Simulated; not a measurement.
# Mn₂N: which moments are parallel?

Mn₂N in the trigonal space group P3̄m1. Collinear spins, PBEsol+U. Red arrows stand for moments up, blue ones for moments down; the arrows' direction in space is only a way to draw them. Other atoms are drawn small. Thin lines mark a cell that repeats in the calculation.

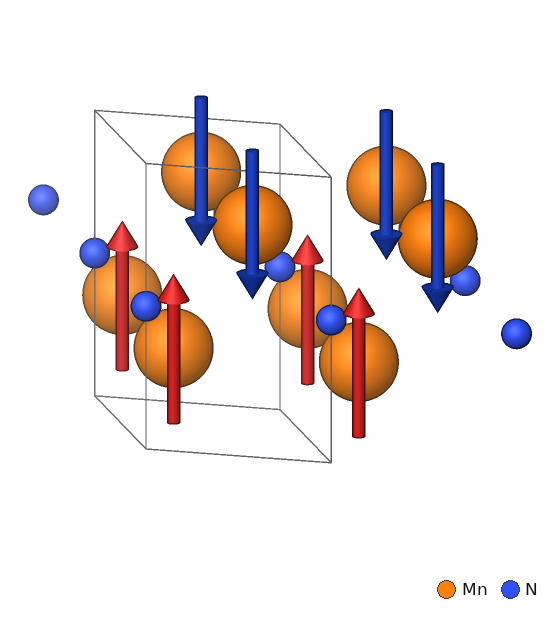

The Mn atoms carry 3.32 μB each, as the program attributes them to the atoms. Counted once each, as many moments point up as down, so the order is antiferromagnetic; the picture shows some atoms more than once. Seen from any one Mn atom, all three Mn at 2.70 Å are antiparallel; all three Mn at 2.77 Å are antiparallel; all six Mn at 2.82 Å are parallel. Whether this order is the lowest in energy takes runs of other orders to tell.

The run (SCF, PBEsol+U, spin-polarised, Mn2N, 3 atoms, k-mesh 12×12×6, cutoff 420 eV) took 9.5 s on 4 threads of Arm Neoverse V1, shared host.
